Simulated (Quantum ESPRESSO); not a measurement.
# Infrared lines of ZnS

Wurtzite-2H (ZnS) in the hexagonal space group P6₃mc, a = 3.739 Å and c = 6.143 Å. The modes were computed with LDA in Quantum ESPRESSO (a plane-wave cutoff of 1143 eV and 6 × 6 × 4 k-points), at the computed lattice constants. Each line is drawn with a width of 12 cm⁻¹, chosen for the plot; the lines are those of transverse modes, and the longitudinal ones of polar modes lie higher.

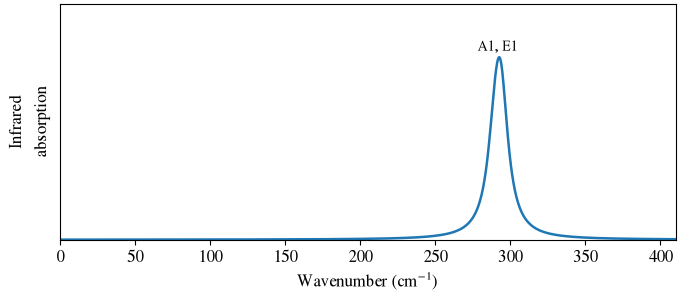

The primitive cell has four atoms, so there are 9 optical modes at the zone centre; they fall on six frequencies. In the infrared spectrum the E1 mode at 293.7 cm⁻¹ is the strongest.

| frequency (cm⁻¹) | modes | infrared (strongest = 100) |
| --- | --- | --- |
| 68.1 | 2 | 0 |
| 198.7 | 1 | 0 |
| 289.8 | 1 | 54 |
| 293.7 | 2 | 100 |
| 298.8 | 2 | 0 |
| 348.5 | 1 | 0 |

Wall times in the study that this comes from, which may hold more runs than are used here (LDA, ZnS, 4 atoms, k-mesh 6×6×4, cutoff 84 Ry), on shared hosts:

| program | run | hardware | wall time |
| --- | --- | --- | --- |
| Quantum ESPRESSO's pw.x | SCF | 4 MPI ranks of Arm Neoverse V1 | 24 s |
| Quantum ESPRESSO's ph.x | phonons by linear response | 4 MPI ranks of Arm Neoverse V1 | 25 min |
| Quantum ESPRESSO's dynmat.x | zone-centre modes, IR and Raman | 1 thread of Arm Neoverse V1 | 0.51 s |

Each time is that of one step. Some steps read the files of earlier runs, which need not all be listed here.

[This study's Quantum ESPRESSO runs used version 7.5.]
